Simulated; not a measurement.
# Bands of In₂Se₃ along high-symmetry lines

A single layer of In₂Se₃ with a hexagonal cell, 6.4 Å from its lowest to its highest nuclei, with a = 3.964 Å in the plane. The plot shows bands calculated with the PBE functional (a plane-wave cutoff of 420 eV and 6 × 6 × 1 k-points). Dots are the computed points. Zero is the top of the valence band.

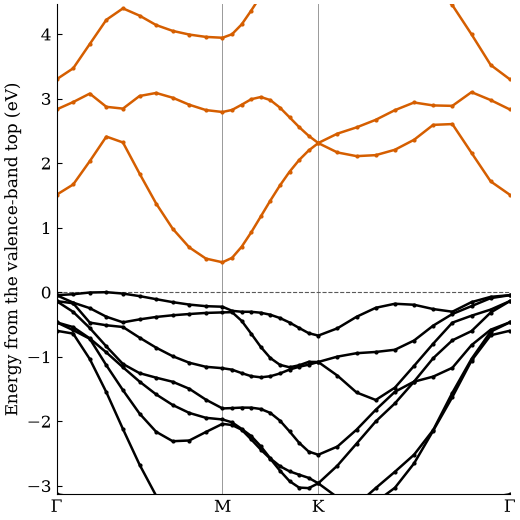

**Where on the path does the valence band peak?** Between Γ and M (about 30 % of the way from Γ).

**Where is the bottom of the conduction band?** At M.

**Is the gap on this path direct, and how large is it?** Indirect, 0.46 eV; the smallest vertical gap is 0.69 eV.

Spin–orbit coupling is left out.

The run (SCF and bands, PBE, In2Se3, 5 atoms, k-mesh 6×6×1, cutoff 420 eV) took 14 s on 1 × NVIDIA H100 80GB HBM3 (shared by up to 6 runs) with 3 threads of AMD EPYC 7R13 (Zen 3), shared host.
